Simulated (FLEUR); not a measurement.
# GdTe: which magnetic order is lowest, part 3 of 3

Aim: find out whether GdTe carries moments, and which collinear order costs least.

FLEUR MaX-R8.1; PBE with U = 6.7 eV, J = 0.7 eV on Gd f; all-electron FLAPW, Dirac cores, scalar-relativistic bands.

So far, largest spin moment in the muffin-tin sphere (μB): step 2 (run 1 (ferro +)) 7.18; step 3 (start 2: antiferro q=(0,0,1/2) +-) 7.24; step 4 (run 3 (antiferro q=(0,1/2,1/2) +-)) 7.15.

### 5. A faulty input

A slip in the input shows what the program catches and what it lets pass.

inp.xml

```
<?xml version="1.0" encoding="UTF-8" standalone="no"?>
<fleurInput fleurInputVersion="0.39">
   <comment>
      GdTe
   </comment>
   <calculationSetup>
      <cutoffs Kmax="2.0" Gmax="7.0" GmaxXC="7.0" numbands="0"/>
      <scfLoop itmax="60" minDistance="0.0001" maxIterBroyd="15" imix="Anderson" alpha="0.05" precondParam="0.7" spinf="2.0" sdNocoIR="T"/>
      <coreElectrons ctail="T" frcor="F" kcrel="0" coretail_lmax="0"/>
      <xcFunctional name="pbe" relativisticCorrections="F"/>
      <magnetism jspins="2"/>
      <soc l_soc="F" theta="0.0" phi="0.0" spav="F"/>
      <expertModes spex="0" secvar="F"/>
      <geometryOptimization l_f="F" forcealpha="1.0" forcemix="BFGS" epsdisp="0.00001" epsforce="0.00001"/>
      <ldaU l_linMix="F" mixParam="0.05" spinf="1.0"/>
   </calculationSetup>
   <cell>
      <bzIntegration valenceElectrons="34.0" mode="hist" fermiSmearingEnergy="0.00110248">
         <kPointListSelection listName="default-1"/>
         <xi:include xmlns:xi="http://www.w3.org/2001/XInclude" href="kpts.xml"> </xi:include>
      </bzIntegration>
      <xi:include xmlns:xi="http://www.w3.org/2001/XInclude" href="sym.xml"> </xi:include>
      <bulkLattice scale="1.0">
         <bravaisMatrix>
            <row-1>    0.0000000000000000     5.8825827481224611     5.8825827481224611</row-1>
            <row-2>    5.8825827481224611     0.0000000000000000     5.8825827481224611</row-2>
            <row-3>    5.8825827481224611     5.8825827481224611     0.0000000000000000</row-3>
         </bravaisMatrix>
      </bulkLattice>
   </cell>
   <atomSpecies>
      <species name="Gadolinium7.000" element="Gd" atomicNumber="64">
         <mtSphere radius="2.8" gridPoints="925" logIncrement="0.014"/>
         <atomicCutoffs lmax="10" lnonsphr="8"/>
         <electronConfig flipSpins="F">
            <coreConfig>(1s1/2) (2s1/2) (2p1/2) (2p3/2) (3s1/2) (3p1/2) (3p3/2) (4s1/2) (3d3/2) (3d5/2) (4p1/2) (4p3/2) (4d3/2) (4d5/2)</coreConfig>
            <valenceConfig>(5s1/2) (5p1/2) (5p3/2) (6s1/2) (4f5/2) (4f7/2) (5d3/2) (5d5/2)</valenceConfig>
            <stateOccupation state="(4f5/2)" spinUp="2.5" spinDown="0.5"/>
            <stateOccupation state="(4f7/2)" spinUp="4.0" spinDown="0.0"/>
            <stateOccupation state="(5d3/2)" spinUp="0.4" spinDown="0.0"/>
            <stateOccupation state="(5d5/2)" spinUp="0.6" spinDown="0.0"/>
         </electronConfig>
         <energyParameters s="6" p="6" d="5" f="4"/>
         <ldaU l="3" U="6.7" J="0.7" l_amf="F"/>
         <lo type="SCLO" l="0" n="5" eDeriv="0"/>
         <lo type="SCLO" l="1" n="5" eDeriv="0"/>
      </species>
      <species name="Tellurium (Te)" element="Te" atomicNumber="52">
         <mtSphere radius="2.8" gridPoints="925" logIncrement="0.014"/>
         <atomicCutoffs lmax="10" lnonsphr="8"/>
         <electronConfig flipSpins="F">
            <coreConfig>(1s1/2) (2s1/2) (2p1/2) (2p3/2) (3s1/2) (3p1/2) (3p3/2) (4s1/2) (3d3/2) (3d5/2) (4p1/2) (4p3/2)</coreConfig>
            <valenceConfig>(5s1/2) (4d3/2) (4d5/2) (5p1/2) (5p3/2)</valenceConfig>
            <stateOccupation state="(5p1/2)" spinUp="0.666667" spinDown="0.666667"/>
            <stateOccupation state="(5p3/2)" spinUp="1.333333" spinDown="1.333333"/>
         </electronConfig>
         <energyParameters s="5" p="5" d="5" f="4"/>
         <lo type="SCLO" l="2" n="4" eDeriv="0"/>
      </species>
   </atomSpecies>
   <atomGroups>
      <atomGroup species="Gadolinium7.000">
         <relPos label="                   1">.0000000000 .0000000000 .0000000000</relPos>
         <force calculate="T" relaxXYZ="TTT"/>
      </atomGroup>
      <atomGroup species="Tellurium (Te)">
         <relPos label="                   2">1.000/2.000 1.000/2.000 1.000/2.000</relPos>
         <force calculate="T" relaxXYZ="TTT"/>
      </atomGroup>
   </atomGroups>
   <output dos="F" band="F" slice="F">
      <bandDOS minEnergy="-.5*Htr" maxEnergy="0.5*Htr" sigma="0.015" storeEVData="T"/>
      <plotting iplot="0" polar="F">
         <plot TwoD="T" vec1="  1.0  0.0  0.0" vec2="  0.0  1.0  0.0" vec3="  0.0  0.0  1.0" zero="  0.0  0.0  0.0" file="plot"/>
      </plotting>
      <moessbauerParams electricFieldGradient="F" isomerShift="F" coreHyperfine="F" valenceHyperfine="F"/>
   </output>
</fleurInput>
```

crystal.txt

```
GdTe
&input film=F cartesian=F /
0.00000000000  3.11292873160  3.11292873160
3.11292873160  0.00000000000  3.11292873160
3.11292873160  3.11292873160  0.00000000000
1.8897261246
1.0 1.0 1.0

2
64 0.00000000000  0.00000000000  0.00000000000 : 7.000
52 0.50000000000  0.50000000000  0.50000000000

&kpt div1=6 div2=6 div3=6 gamma=T /
```

Command:

```
> OMP_NUM_THREADS=1 inpgen -f crystal.txt > inpgen.log  # inp.xml is then edited as shown
> OMP_NUM_THREADS=1 mpirun -n 4 fleur_MPI > fleur.log
```

The program printed:

```text
[banner, memory and clock lines left out]
Welcome to FLEUR        (www.flapw.de)
      MaX-Release 8.1          (www.max-centre.eu)

 ========== k-point set info ==========
 Selected k-point list: default-1
 k-point list type: mesh
 6 x 6 x 6
 Number of k points: 16

 [... set-up left out ...]
 Iteration:     1   Distance:      17.65893452 me/bohr^3
 Iteration:     2   Distance:      14.73451991 me/bohr^3
 Iteration:     3   Distance:       8.30360104 me/bohr^3
 Iteration:     4   Distance:       7.44309555 me/bohr^3
 Iteration:     5   Distance:       8.23138568 me/bohr^3
 Iteration:     6   Distance:      11.19514815 me/bohr^3
 Iteration:     7   Distance:      10.02590951 me/bohr^3
 Iteration:     8   Distance:      12.14164949 me/bohr^3
 Iteration:     9   Distance:      11.09111571 me/bohr^3
 Iteration:    10   Distance:       5.15988728 me/bohr^3
[... 12 iterations left out ...]
 Iteration:    23   Distance:       0.01288452 me/bohr^3
 Iteration:    24   Distance:       0.01578801 me/bohr^3
 Iteration:    25   Distance:       0.00745743 me/bohr^3
 Iteration:    26   Distance:       0.01125414 me/bohr^3
 Iteration:    27   Distance:       0.00308805 me/bohr^3
 Iteration:    28   Distance:       0.00257007 me/bohr^3
 Iteration:    29   Distance:       0.00055535 me/bohr^3
 Iteration:    30   Distance:       0.00029625 me/bohr^3
 Iteration:    31   Distance:       0.00012066 me/bohr^3
 Iteration:    32   Distance:       0.00002223 me/bohr^3

 ********************************************************************
 Run finished successfully
 Stop message:
   all done
 ********************************************************************

--- out.xml (last complete iteration) ---
<iteration numberForCurrentRun="   32" overallNumber="   32">
         [... left out ...]
         <bandgap value="0.0135772224" units="eV"/>
         <sumValenceSingleParticleEnergies value="-17.0632109163" units="Htr"/>
         <FermiEnergy value="0.2692119053" units="Htr"/>
         [... left out ...]
         <magneticMomentsInMTSpheres units="muBohr">
            <globalMagMoment atomType="1" vec="0.00000   0.00000   6.44999"/>
            <globalMagMoment atomType="2" vec="0.00000   0.00000  -0.00016"/>
         </magneticMomentsInMTSpheres>
         [... left out ...]
         <totalEnergy value="   -18077.0278587856" units="Htr">
            <sumOfEigenvalues value="   -11079.4730215280">
               <coreElectrons value="-11062.4098106117"/>
               <valenceElectrons value="-17.0632109163"/>
            </sumOfEigenvalues>
         [... left out ...]
            <freeEnergy value="-18077.0283646548"/>
            <extrapolationTo0K value="-18077.0281117202"/>
         </totalEnergy>
         [... left out ...]
         <ldaUDensityMatrixConvergence>
            <distance spin="1" distance="0.000000"/>
            <distance spin="2" distance="0.000001"/>
         </ldaUDensityMatrixConvergence>
         <densityConvergence units="me/bohr^3">
            <chargeDensity spin="1" distance="0.0000138653"/>
            <chargeDensity spin="2" distance="0.0000155351"/>
            <overallChargeDensity distance="0.0000222263"/>
            <spinDensity distance="0.0000193175"/>
         </densityConvergence>
      </iteration>
```

Wall time 12 s (4 MPI ranks of Intel Xeon 6975P-C (Granite Rapids), shared host); peak memory 0.27 GiB.

The run converged, but its input is faulty, so its numbers are not to be trusted.

The fault in the input: a cutoff far too low.

Side by side:

| quantity | this run | first run | difference |
| --- | --- | --- | --- |
| largest moment (μB) | 6.4500 | 7.1791 | -0.729 |
| magnetization (μB) | 6.8322 | 7.2941 | -0.462 |
| free energy (eV) | -491901.00 | -491915.48 | 14.5 |

One result that differs is the largest moment, 6.45 μB against 7.18 μB.

Too few augmented waves can't hold the states between the spheres; radius times Kmax of 7 to 8 is usual.

### 6. The states side by side

Free energies are divided by the number of seeded atoms, so that cells of unlike size compare. Wavevectors q in the names are fractions of the primitive cell's reciprocal vectors.

Orders:

| start | final state | typed order kept | energy over the lowest (meV a seeded atom) | largest sphere moment (μB) | net moment (μB a primitive cell) | mesh matched | CPU time (s) |
| --- | --- | --- | --- | --- | --- | --- | --- |
| ferro + | ferromagnetic | yes | 29.26 | 7.179 | 7.294 | yes | 43.53 |
| antiferro q=(0,0,1/2) +- | antiferromagnetic | yes | 0 | 7.236 | 0 | yes | 208.7 |
| antiferro q=(0,1/2,1/2) +- | antiferromagnetic | yes | 27.02 | 7.155 | 0 | yes | 248.9 |

### 7. Spin–orbit coupling, moments along [001]

Spin–orbit coupling ties the spins to the lattice and lets orbital moments form.

A new self-consistent run of the start antiferro q=(0,0,1/2) +-, with the moments along z. Here n_mmp_mat seeds f states of whole m by Hund's three rules. The k list default-1 (kpts.xml, not shown) is a Γ-centred 6×6×3 mesh.

inp.xml

```
<?xml version="1.0" encoding="UTF-8" standalone="no"?>
<fleurInput fleurInputVersion="0.39">
   <comment>
      GdTe
   </comment>
   <calculationSetup>
      <cutoffs Kmax="3.6" Gmax="12.6" GmaxXC="12.6" numbands="148"/>
      <scfLoop itmax="130" minDistance="0.0001" maxIterBroyd="15" imix="Anderson" alpha="0.05" precondParam="0.7" spinf="2.0" sdNocoIR="T"/>
      <coreElectrons ctail="T" frcor="F" kcrel="0" coretail_lmax="0"/>
      <xcFunctional name="pbe" relativisticCorrections="F"/>
      <magnetism jspins="2"/>
      <soc l_soc="T" theta="0.0" phi="0.0" spav="F"/>
      <expertModes spex="0" secvar="F"/>
      <geometryOptimization l_f="F" forcealpha="1.0" forcemix="BFGS" epsdisp="0.00001" epsforce="0.00001"/>
      <ldaU l_linMix="F" mixParam="0.05" spinf="1.0"/>
   </calculationSetup>
   <cell>
      <bzIntegration valenceElectrons="68.0" mode="hist" fermiSmearingEnergy="0.00110248">
         <kPointListSelection listName="default-1"/>
         <xi:include xmlns:xi="http://www.w3.org/2001/XInclude" href="kpts.xml"> </xi:include>
      </bzIntegration>
      <xi:include xmlns:xi="http://www.w3.org/2001/XInclude" href="sym.xml"> </xi:include>
      <bulkLattice scale="1.0">
         <bravaisMatrix>
            <row-1>    0.0000000000000000     5.8825827481224611     5.8825827481224611</row-1>
            <row-2>    5.8825827481224611     0.0000000000000000     5.8825827481224611</row-2>
            <row-3>   11.7651654962449221    11.7651654962449221     0.0000000000000000</row-3>
         </bravaisMatrix>
      </bulkLattice>
   </cell>
   <atomSpecies>
      <species name="Gadolinium7.000" element="Gd" atomicNumber="64">
         <mtSphere radius="2.8" gridPoints="925" logIncrement="0.014"/>
         <atomicCutoffs lmax="10" lnonsphr="8"/>
         <electronConfig flipSpins="F">
            <coreConfig>(1s1/2) (2s1/2) (2p1/2) (2p3/2) (3s1/2) (3p1/2) (3p3/2) (4s1/2) (3d3/2) (3d5/2) (4p1/2) (4p3/2) (4d3/2) (4d5/2)</coreConfig>
            <valenceConfig>(5s1/2) (5p1/2) (5p3/2) (6s1/2) (4f5/2) (4f7/2) (5d3/2) (5d5/2)</valenceConfig>
            <stateOccupation state="(4f5/2)" spinUp="2.5" spinDown="0.5"/>
            <stateOccupation state="(4f7/2)" spinUp="4.0" spinDown="0.0"/>
            <stateOccupation state="(5d3/2)" spinUp="0.4" spinDown="0.0"/>
            <stateOccupation state="(5d5/2)" spinUp="0.6" spinDown="0.0"/>
         </electronConfig>
         <energyParameters s="6" p="6" d="5" f="4"/>
         <ldaU l="3" U="6.7" J="0.7" l_amf="F"/>
         <lo type="SCLO" l="0" n="5" eDeriv="0"/>
         <lo type="SCLO" l="1" n="5" eDeriv="0"/>
      </species>
      <species name="Gadolinium-7.000" element="Gd" atomicNumber="64">
         <mtSphere radius="2.8" gridPoints="925" logIncrement="0.014"/>
         <atomicCutoffs lmax="10" lnonsphr="8"/>
         <electronConfig flipSpins="F">
            <coreConfig>(1s1/2) (2s1/2) (2p1/2) (2p3/2) (3s1/2) (3p1/2) (3p3/2) (4s1/2) (3d3/2) (3d5/2) (4p1/2) (4p3/2) (4d3/2) (4d5/2)</coreConfig>
            <valenceConfig>(5s1/2) (5p1/2) (5p3/2) (6s1/2) (4f5/2) (4f7/2) (5d3/2) (5d5/2)</valenceConfig>
            <stateOccupation state="(4f5/2)" spinUp="0.5" spinDown="2.5"/>
            <stateOccupation state="(4f7/2)" spinUp="0.0" spinDown="4.0"/>
            <stateOccupation state="(5d3/2)" spinUp="0.0" spinDown="0.4"/>
            <stateOccupation state="(5d5/2)" spinUp="0.0" spinDown="0.6"/>
         </electronConfig>
         <energyParameters s="6" p="6" d="5" f="4"/>
         <ldaU l="3" U="6.7" J="0.7" l_amf="F"/>
         <lo type="SCLO" l="0" n="5" eDeriv="0"/>
         <lo type="SCLO" l="1" n="5" eDeriv="0"/>
      </species>
      <species name="Tellurium (Te)" element="Te" atomicNumber="52">
         <mtSphere radius="2.8" gridPoints="925" logIncrement="0.014"/>
         <atomicCutoffs lmax="10" lnonsphr="8"/>
         <electronConfig flipSpins="F">
            <coreConfig>(1s1/2) (2s1/2) (2p1/2) (2p3/2) (3s1/2) (3p1/2) (3p3/2) (4s1/2) (3d3/2) (3d5/2) (4p1/2) (4p3/2)</coreConfig>
            <valenceConfig>(5s1/2) (4d3/2) (4d5/2) (5p1/2) (5p3/2)</valenceConfig>
            <stateOccupation state="(5p1/2)" spinUp="0.666667" spinDown="0.666667"/>
            <stateOccupation state="(5p3/2)" spinUp="1.333333" spinDown="1.333333"/>
         </electronConfig>
         <energyParameters s="5" p="5" d="5" f="4"/>
         <lo type="SCLO" l="2" n="4" eDeriv="0"/>
      </species>
   </atomSpecies>
   <atomGroups>
      <atomGroup species="Gadolinium7.000">
         <relPos label="                   1">.0000000000 .0000000000 .0000000000</relPos>
         <force calculate="T" relaxXYZ="TTT"/>
      </atomGroup>
      <atomGroup species="Gadolinium-7.000">
         <relPos label="                   2">.0000000000 .0000000000 1.000/2.000</relPos>
         <force calculate="T" relaxXYZ="TTT"/>
      </atomGroup>
      <atomGroup species="Tellurium (Te)">
         <relPos label="                   3">1.000/2.000 1.000/2.000 1.000/4.000</relPos>
         <relPos label="                   4">1.000/2.000 1.000/2.000 -1.000/4.000</relPos>
         <force calculate="T" relaxXYZ="TTT"/>
      </atomGroup>
   </atomGroups>
   <output dos="F" band="F" slice="F">
      <bandDOS minEnergy="-.5*Htr" maxEnergy="0.5*Htr" sigma="0.015" storeEVData="T"/>
      <plotting iplot="0" polar="F">
         <plot TwoD="T" vec1="  1.0  0.0  0.0" vec2="  0.0  1.0  0.0" vec3="  0.0  0.0  1.0" zero="  0.0  0.0  0.0" file="plot"/>
      </plotting>
      <moessbauerParams electricFieldGradient="F" isomerShift="F" coreHyperfine="F" valenceHyperfine="F"/>
   </output>
</fleurInput>
```

crystal.txt

```
GdTe
&input film=F cartesian=F /
0.00000000000  3.11292873160  3.11292873160
3.11292873160  0.00000000000  3.11292873160
6.22585746320  6.22585746320  0.00000000000
1.8897261246
1.0 1.0 1.0

4
64 0.00000000000  0.00000000000  0.00000000000 : 7.000
64 0.00000000000  0.00000000000  0.50000000000 : -7.000
52 0.50000000000  0.50000000000  0.25000000000
52 0.50000000000  0.50000000000  0.75000000000

&soc 0.0000000 0.0000000 /
&kpt div1=6 div2=6 div3=3 gamma=T /
```

The program printed:

```text
[banner, memory and clock lines left out]
Welcome to FLEUR        (www.flapw.de)
      MaX-Release 8.1          (www.max-centre.eu)

 ========== k-point set info ==========
 Selected k-point list: default-1
 k-point list type: mesh
 6 x 6 x 3
 Number of k points: 56

 [... set-up left out ...]
 Iteration:     1   Distance:      20.17835227 me/bohr^3
 Iteration:     2   Distance:      19.24846389 me/bohr^3
 Iteration:     3   Distance:       2.09489439 me/bohr^3
 Iteration:     4   Distance:       0.56313375 me/bohr^3
 Iteration:     5   Distance:       0.38092086 me/bohr^3
 Iteration:     6   Distance:       0.09421757 me/bohr^3
 Iteration:     7   Distance:       0.08744443 me/bohr^3
 Iteration:     8   Distance:       0.03239856 me/bohr^3
 Iteration:     9   Distance:       0.01268141 me/bohr^3
 Iteration:    10   Distance:       0.00656046 me/bohr^3
 Iteration:    11   Distance:       0.00151784 me/bohr^3
 Iteration:    12   Distance:       0.00169583 me/bohr^3
 Iteration:    13   Distance:       0.00034486 me/bohr^3
 Iteration:    14   Distance:       0.00004765 me/bohr^3

 ********************************************************************
 Run finished successfully
 Stop message:
   all done
 ********************************************************************

--- out.xml (last complete iteration) ---
<iteration numberForCurrentRun="   14" overallNumber="   14">
         [... left out ...]
         <bandgap value="0.0041974074" units="eV"/>
         <sumValenceSingleParticleEnergies value="-29.3434575769" units="Htr"/>
         <FermiEnergy value="0.3435929604" units="Htr"/>
         [... left out ...]
         <magneticMomentsInMTSpheres units="muBohr">
            <globalMagMoment atomType="1" vec="0.00000   0.00000   7.22615"/>
            <globalMagMoment atomType="2" vec="0.00000   0.00000  -7.22615"/>
            <globalMagMoment atomType="3" vec="0.00000   0.00000   0.00000"/>
         </magneticMomentsInMTSpheres>
         <orbitalMomentsInMTSpheres units="muBohr">
            <globalMagMoment atomType="1" vec="-0.00312  -0.00312  -0.02093"/>
            <globalMagMoment atomType="2" vec="0.00312   0.00312   0.02093"/>
            <globalMagMoment atomType="3" vec="0.00000   0.00000   0.00000"/>
         </orbitalMomentsInMTSpheres>
         [... left out ...]
         <totalEnergy value="   -36155.1531134201" units="Htr">
            <sumOfEigenvalues value="   -22136.8203023192">
               <coreElectrons value="-22107.4768447423"/>
               <valenceElectrons value="-29.3434575769"/>
            </sumOfEigenvalues>
         [... left out ...]
            <freeEnergy value="-36155.1532701531"/>
            <extrapolationTo0K value="-36155.1531917866"/>
         </totalEnergy>
         [... left out ...]
         <ldaUDensityMatrixConvergence>
            <distance spin="1" distance="0.000001"/>
            <distance spin="2" distance="0.000001"/>
         </ldaUDensityMatrixConvergence>
         <densityConvergence units="me/bohr^3">
            <chargeDensity spin="1" distance="0.0000333330"/>
            <chargeDensity spin="2" distance="0.0000330984"/>
            <overallChargeDensity distance="0.0000462855"/>
            <spinDensity distance="0.0000476534"/>
         </densityConvergence>
      </iteration>
```

Wall time 3.8 min (4 MPI ranks); peak memory 1.1 GiB.

Spin moment in the muffin-tin sphere by atom:

| atom | spin moment in the muffin-tin sphere (μB) |
| --- | --- |
| Gd1 | 7.23 |
| Gd2 | -7.23 |
| Te3 | 0.00 |
| Te4 | 0.00 |

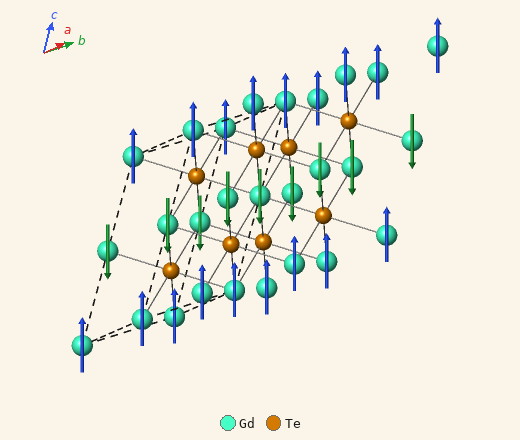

Spin moment in the muffin-tin sphere as arrows, the longest 7.23 μB. Up and down stand for the sign. Arrows give size and sign along the axis of quantisation, drawn up and down the page. The two directions have two colours. Bonds to atoms that aren't drawn are left out. 2×2×1 cells are drawn. Some periodic images of atoms are drawn too.

This step gave:

```
free energy                                                       : -983831.8404 eV
program's band gap on this mesh (in a metal only a level spacing) : 0.004197 eV
magnetization                                                     : 0 μB
final state                                                       : antiferromagnetic
orbital moment along the spin                                     : -0.02093 μB
```

Orbital moment in the sphere, along the spin axis by atom:

| atom | orbital moment in the sphere, along the spin axis (μB) |
| --- | --- |
| Gd1 | -0.0209 |
| Gd2 | 0.0209 |
| Te3 | 0.0000 |
| Te4 | 0.0000 |

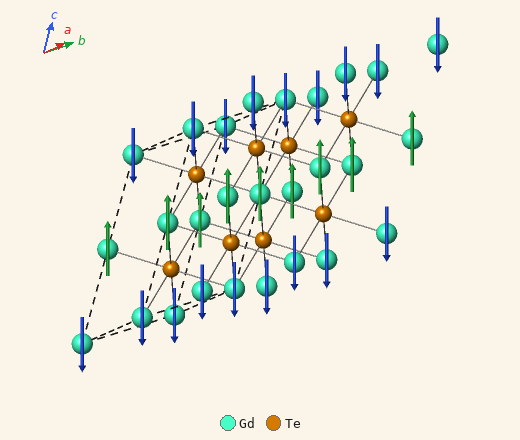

Orbital moment in the sphere, along the spin axis as arrows, the longest 0.0209 μB. Up and down stand for the sign. Arrows give size and sign along the axis of quantisation, drawn up and down the page. The two directions have two colours. Bonds to atoms that aren't drawn are left out. 2×2×1 cells are drawn. Some periodic images of atoms are drawn too.

### 8. What came out

| Item | Value |
| --- | --- |
| lowest state found | antiferromagnetic (typed antiferro q=(0,0,1/2) +-) |
| largest site spin moment | 7.24 μB |
| next finished state | antiferromagnetic, 27.0 meV a seeded atom higher |
| orbital moment on the atom of largest spin, along its spin (spin–orbit run) | -0.0209 μB |
| spin plus orbital moment | Gd 7.21 μB |

**Reading.** The lowest state found is antiferromagnetic, reached from the start antiferro q=(0,0,1/2) +-, with moments up to 7.24 μB. The next finished state costs 27 meV a seeded atom. The shell is near half filling, where Hund's rules give no orbital moment. Only 3 starts were tried; other patterns of signs, canted and longer-period orders were not. The f shell is half filled, so the spin-only picture is fair.

[Logs and program files are shortened in this print: banners, set-up blocks, solver, clock and traceback lines can be left out without a mark of their own.]

[Logs are printed without paths, hosts, clocks, repeated set-up lines and the standing remarks that a program may print on its own settings, such as how far it seeks lower states.]

[Hosts, paths, dates, database ids (printed as entryN), source tags and the programs' standing remarks are cut or masked in the printed files.]

[Where a cell is said to come from a database of computed structures, the database is the Materials Project.]
